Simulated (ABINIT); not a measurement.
## Phonon calculation, with input and output: MoS₂ (part 1 of 2)

MoS₂ (P-3m1, 3 atoms in the cell), computed with Kohn-Sham DFT of a periodic cell, LDA, HGH LDA, no spin polarisation (ABINIT 10.8.3).

The structure derives from a Materials Project entry.

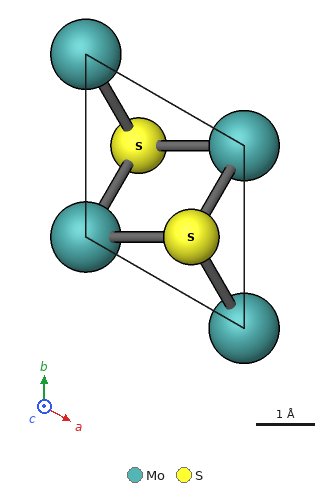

Fig. 1: The structure as given in the input (ball-and-stick view of the cell of the calculation, along the c axis). An atom can appear more than once, as a periodic image. Near neighbours in the periodic cell (some may lie outside the picture): Mo has 6 S at 2.41 Å; S has 3 Mo at 2.41 Å.

### Input
```
# Datasets
ndtset 2

# Pseudopotentials
pp_dirpath "./"
pseudos "Mo.hgh, S.hgh"

# Structure
acell 3*1.0 Angstrom
rprim
     3.1660105500     0.0000000000     0.0000000000
    -1.5830052700     2.7418455600     0.0000000000
     0.0000000000     0.0000000000     5.7142990800
ntypat 2
znucl 42 16
natom 3
typat 1 2 2
chkprim 0
chksymtnons 0
tolsym 1.0e-6
xred
            0.0            0.0            1/2
            2/3            1/3   0.7759952900
            1/3            2/3   0.2240047100

# Plane-wave basis
ecut 38.0
ecutsm 0.5

# k points
ngkpt 8 8 4
nshiftk 1
shiftk 0.0 0.0 0.5

# Exchange and correlation
ixc 7

# Bands and occupations
nband 17
occopt 3
tsmear 0.05 eV

# SCF cycle
nstep 80

# Output
prteig 0
prtebands 0
prtwf 0
prtden 0
prtpot 0

# Dataset 1: ground state
kptopt1 1
tolvrs1 1.0e-15
prtwf1 1
tolwfr1 1.0e-14
nbdbuf1 4
nline1 6

# Dataset 2: response at q = 0 to atomic displacements
rfphon2 1
rfatpol2 1 3
rfdir2 1 1 1
getwfk2 1
kptopt2 2
nqpt2 1
qpt2 0.0 0.0 0.0
tolvrs2 1.0e-10
```

### File mrgddb.in
```
merged_DDB
MoS2
2
runo_DS1_DDB
runo_DS2_DDB
```

### File anaddb.abi
```
ddb_filepath "merged_DDB"
output_file "anaddb.abo"
outdata_prefix "ana"
asr 1
chneut 0
dipdip 0
dieflag 0
enunit 0
eivec 1
nph1l 1
qph1l 0.0 0.0 0.0 1.0
```

Machine: 4 threads of AMD EPYC (Zen 3), 200 GiB of memory available, shared host.

Run as:
```bash
mpirun --bind-to none -np 4 abinit run.abi > log 2>&1
mrgddb < mrgddb.in > mrgddb.log 2>&1
anaddb anaddb.abi > anaddb.log 2>&1
```

### Output
```
.Version 10.8.3 of ABINIT
 DATASET    1 : space group P-3 m 1 (#164); Bravais hP (primitive hexag.)
================================================================================
 Values of the parameters that define the memory need for DATASET  1.
     intxc =       0    ionmov =       0      iscf =       7    lmnmax =       6
     lnmax =       6     mgfft =      60  mpssoang =       3    mqgrid =    3001
     natom =       3  nloc_mem =       1    nspden =       1   nspinor =       1
    nsppol =       1      nsym =      12    n1xccc =       0    ntypat =       2
    occopt =       3   xclevel =       1
       mpw =        3774          nfft =       77760          nkpt =          30
================================================================================
================================================================================

 DATASET    2 : space group P-3 m 1 (#164); Bravais hP (primitive hexag.)
================================================================================
 Values of the parameters that define the memory need for DATASET  2 (RF).
     intxc =       0      iscf =       7    lmnmax =       6     lnmax =       6
     mgfft =      60  mpssoang =       3    mqgrid =    3001     natom =       3
  nloc_mem =       1    nspden =       1   nspinor =       1    nsppol =       1
      nsym =      12    n1xccc =       0    ntypat =       2    occopt =       3
   xclevel =       1
      nfft =       77760          nkpt =         128
================================================================================
================================================================================

--------------------------------------------------------------------------------
------------- Echo of variables that govern the present computation ------------
--------------------------------------------------------------------------------
 -outvars: echo values of preprocessed input variables --------
            acell      1.8897261259E+00  1.8897261259E+00  1.8897261259E+00 Bohr
              amu      9.59400000E+01  3.20660000E+01
          chkprim           0
      chksymtnons           0
             ecut      3.80000000E+01 Hartree
           ecutsm      5.00000000E-01 Hartree
           getwfk1          0
           getwfk2          1
              ixc           7
           jdtset        1    2
                       outvar_i_n : Printing only first  50 k-points.
           kptopt1          1
           kptopt2          2
         kptrlatt        8    0    0      0    8    0      0    0    4
          kptrlen      4.31938411E+01
            natom           3
            nband1         17
            nband2         17
           nbdbuf1          4
           nbdbuf2          2
           ndtset           2
            ngfft          36      36      60
             nkpt1         30
             nkpt2        128
            nline1          6
            nline2          4
             nqpt1          0
             nqpt2          1
            nstep          80
             nsym          12
           ntypat           2
                       prtocc : prtvol=0, do not print more k-points.
           occopt           3
        optdriver1          0
        optdriver2          1
           prtden           0
        prtebands           0
           prteig           0
            prtwf1          1
            prtwf2          0
           rfphon1          0
           rfphon2          1
            rprim      3.1660105500E+00  0.0000000000E+00  0.0000000000E+00
                      -1.5830052700E+00  2.7418455600E+00  0.0000000000E+00
                       0.0000000000E+00  0.0000000000E+00  5.7142990800E+00
           shiftk      0.00000000E+00  0.00000000E+00  5.00000000E-01
          spgroup         164
           tolsym      1.00000000E-06
           tolvrs1     1.00000000E-15
           tolvrs2     1.00000000E-10
           tolwfr1     1.00000000E-14
           tolwfr2     0.00000000E+00
           tsmear      1.83746611E-03 Hartree
            typat      1  2  2
                       outvars : Printing only first  50 k-points.
           xangst      0.0000000000E+00  0.0000000000E+00  2.8571495400E+00
                       1.5830052767E+00  9.1394852000E-01  4.4342691717E+00
                       3.3333334989E-09  1.8278970400E+00  1.2800299083E+00
            xcart      0.0000000000E+00  0.0000000000E+00  5.3992301314E+00
                       2.9914464288E+00  1.7271123960E+00  8.3795543031E+00
                       6.2990873992E-09  3.4542247920E+00  2.4189059596E+00
             xred      0.0000000000E+00  0.0000000000E+00  5.0000000000E-01
                       6.6666666667E-01  3.3333333333E-01  7.7599529000E-01
                       3.3333333333E-01  6.6666666667E-01  2.2400471000E-01
            znucl       42.00000   16.00000

================================================================================

 chkinp: Checking input parameters for consistency, jdtset=   1.

 chkinp: Checking input parameters for consistency, jdtset=   2.

================================================================================
== DATASET  1 ==================================================================

--- !DatasetInfo
iteration_state: {dtset: 1, }
dimensions: {natom: 3, nkpt: 30, mband: 17, nsppol: 1, nspinor: 1, nspden: 1, mpw: 3774, }
cutoff_energies: {ecut:  38.0, pawecutdg:  -1.0, }
electrons: {nelect:   1.80000000E+01, charge:   0.00000000E+00, occopt:   3.00000000E+00, tsmear:   1.83746611E-03, }
meta: {optdriver: 0, ionmov: 0, optcell: 0, iscf: 7, paral_kgb: 0, }
...

 Exchange-correlation functional for the present dataset will be:
  LDA: Perdew-Wang 92 LSD fit to Ceperley-Alder data - ixc=7
  J.P.Perdew and Y.Wang, PRB 45, 13244 (1992)

 Real(R)+Recip(G) space primitive vectors, cartesian coordinates (Bohr,Bohr^-1):
 R(1)=  5.9828929  0.0000000  0.0000000  G(1)=  0.1671432  0.0965002  0.0000000
 R(2)= -2.9914464  5.1813372  0.0000000  G(2)=  0.0000000  0.1930004  0.0000000
 R(3)=  0.0000000  0.0000000 10.7984603  G(3)=  0.0000000  0.0000000  0.0926058
 Unit cell volume ucvol=  3.3474563E+02 bohr^3
 Angles (23,13,12)=  9.00000000E+01  9.00000000E+01  1.20000000E+02 degrees

 getcut: wavevector=  0.0000  0.0000  0.0000  ngfft=  36  36  60
         ecut(hartree)=     38.000   => boxcut(ratio)=   2.00232

--- Pseudopotential description ------------------------------------------------
- pspini: atom type   1  psp file is ./Mo.hgh
  42.00000   6.00000     10605                znucl, zion, pspdat
    3    1    2    0      2001   0.00000      pspcod,pspxc,lmax,lloc,mmax,r2well

 pspatm : COMMENT -
  the projectors are not normalized,
  so that the KB energies are not consistent with
  definition in PRB44, 8503 (1991).
  However, this does not influence the results obtained hereafter.

- pspini: atom type   2  psp file is ./S.hgh
  16.00000   6.00000     10605                znucl, zion, pspdat
    3    1    1    0      2001   0.00000      pspcod,pspxc,lmax,lloc,mmax,r2well

 pspatm : COMMENT -
  the projectors are not normalized,
  so that the KB energies are not consistent with
  definition in PRB44, 8503 (1991).
  However, this does not influence the results obtained hereafter.

   1.06980322E+03                                ecore*ucvol(ha*bohr**3)
--------------------------------------------------------------------------------

================================================================================

--- !BeginCycle
iteration_state: {dtset: 1, }
solver: {iscf: 7, nstep: 80, nline: 6, wfoptalg: 0, }
tolerances: {tolwfr: 1.00E-14, tolvrs: 1.00E-15, }
...

     iter   Etot(hartree)      deltaE(h)  residm     vres2
 ETOT  1  -28.448328949363    -2.845E+01 2.269E-02 2.021E+03
 ETOT  2  -28.439140130963     9.189E-03 1.818E-05 1.900E+03
 ETOT  3  -28.577278530397    -1.381E-01 1.459E-03 2.491E+02
 ETOT  4  -28.595678285873    -1.840E-02 8.628E-05 4.950E-01
 ETOT  5  -28.595722900297    -4.461E-05 1.598E-06 4.602E-01
 ETOT  6  -28.595753861852    -3.096E-05 1.504E-07 3.624E-03
 ETOT  7  -28.595754224283    -3.624E-07 3.230E-09 1.000E-04
 ETOT  8  -28.595754233967    -9.684E-09 4.662E-11 1.574E-06
 ETOT  9  -28.595754234145    -1.774E-10 1.686E-12 6.431E-08
 ETOT 10  -28.595754234153    -7.997E-12 5.452E-14 1.801E-10
 ETOT 11  -28.595754234153    -2.736E-13 7.366E-15 6.162E-12
 ETOT 12  -28.595754234153     7.816E-14 7.493E-15 2.045E-14
 ETOT 13  -28.595754234153    -1.172E-13 7.493E-15 1.378E-16

 At SCF step   13  max residual=  7.49E-15 < tolwfr=  1.00E-14 AND vres2   =  1.38E-16 < tolvrs=  1.00E-15 =>converged.

 Cartesian components of stress tensor (hartree/bohr^3)
  sigma(1 1)=  4.16994373E-06  sigma(3 2)=  0.00000000E+00
  sigma(2 2)=  4.16997821E-06  sigma(3 1)=  0.00000000E+00
  sigma(3 3)=  1.04088687E-05  sigma(2 1)= -1.74176961E-11

--- !ResultsGS
iteration_state: {dtset: 1, }
comment   : Summary of ground state results
lattice_vectors:
- [  5.9828929,   0.0000000,   0.0000000, ]
- [ -2.9914464,   5.1813372,   0.0000000, ]
- [  0.0000000,   0.0000000,  10.7984603, ]
lattice_lengths: [   5.98289,    5.98289,   10.79846, ]
lattice_angles: [ 90.000,  90.000, 120.000, ] # degrees, (23, 13, 12)
lattice_volume:   3.3474563E+02
convergence: {deltae: -1.172E-13, res2:  1.378E-16, residm:  7.493E-15, diffor: null, }
etotal    :  -2.85957542E+01
entropy   :   0.00000000E+00
fermie    :   1.95939973E-01
cartesian_stress_tensor: # hartree/bohr^3
- [  4.16994373E-06,  -1.74176961E-11,   0.00000000E+00, ]
- [ -1.74176961E-11,   4.16997821E-06,   0.00000000E+00, ]
- [  0.00000000E+00,   0.00000000E+00,   1.04088687E-05, ]
pressure_GPa:  -1.8387E-01
xred      :
- [  0.0000E+00,   0.0000E+00,   5.0000E-01, Mo]
- [  6.6667E-01,   3.3333E-01,   7.7600E-01,  S]
- [  3.3333E-01,   6.6667E-01,   2.2400E-01,  S]
cartesian_forces: # hartree/bohr
- [  1.92024492E-27,  -1.88471167E-26,   1.12937726E-21, ]
- [ -3.84048984E-26,  -2.21730778E-27,  -2.08273595E-05, ]
- [  3.64846535E-26,   2.10644245E-26,   2.08273595E-05, ]
force_length_stats: {min:   1.12937726E-21, max:   2.08273595E-05, mean:   1.38849063E-05, }
...

 Integrated electronic density in atomic spheres:
 ------------------------------------------------
 Atom  Sphere_radius  Integrated_density
    1        2.00000          2.91288237
    2        2.00000          3.89884191
    3        2.00000          3.89884191
================================================================================

 ----iterations are completed or convergence reached----

 Mean square residual over all n,k,spin=   33.804E-17; max=  74.933E-16
 reduced coordinates (array xred) for    3 atoms
       0.000000000000      0.000000000000      0.500000000000
       0.666666666667      0.333333333333      0.775995290000
       0.333333333333      0.666666666667      0.224004710000
 rms dE/dt=  1.0602E-04; max dE/dt=  2.2490E-04; dE/dt below (all hartree)
    1       0.000000000000      0.000000000000      0.000000000000
    2       0.000000000000     -0.000000000000      0.000224903414
    3      -0.000000000000     -0.000000000000     -0.000224903414

 cartesian coordinates (angstrom) at end:
    1      0.00000000000000     0.00000000000000     2.85714954000000
    2      1.58300527666667     0.91394852000000     4.43426917173133
    3      0.00000000333333     1.82789704000000     1.28002990826867

 cartesian forces (hartree/bohr) at end:
    1      0.00000000000000    -0.00000000000000     0.00000000000000
    2     -0.00000000000000    -0.00000000000000    -0.00002082735951
    3      0.00000000000000     0.00000000000000     0.00002082735951
 frms,max,avg= 9.8181114E-06 2.0827360E-05   0.000E+00  0.000E+00  0.000E+00 h/b

 cartesian forces (eV/Angstrom) at end:
    1      0.00000000000000    -0.00000000000000     0.00000000000000
    2     -0.00000000000000    -0.00000000000000    -0.00107098588687
    3      0.00000000000000     0.00000000000000     0.00107098588687
 frms,max,avg= 5.0486759E-04 1.0709859E-03   0.000E+00  0.000E+00  0.000E+00 e/A
 length scales=  1.889726125908  1.889726125908  1.889726125908 bohr
              =  1.000000000000  1.000000000000  1.000000000000 angstroms
 Fermi (or HOMO) energy (hartree) =   0.19594   Average Vxc (hartree)=  -0.40023
 Eigenvalues (hartree) for nkpt=  30  k points:
 kpt#   1, nband= 17, wtk=  0.00781, kpt=  0.0000  0.0000  0.1250 (reduced coord)
  -0.36930   -0.30239   -0.07287    0.05027    0.05027    0.11881    0.15939    0.15939
   0.17725    0.19510    0.19510    0.30595    0.30595    0.42188    0.45066    0.54614
   0.54614
      occupation numbers for kpt#   1
   2.00000    2.00000    2.00000    2.00000    2.00000    2.00000    2.00000    2.00000
   1.99992    1.22551    1.22551    0.00000    0.00000    0.00000    0.00000    0.00000
   0.00000
 prteigrs : prtvol=0 or 1, do not print more k-points.
```
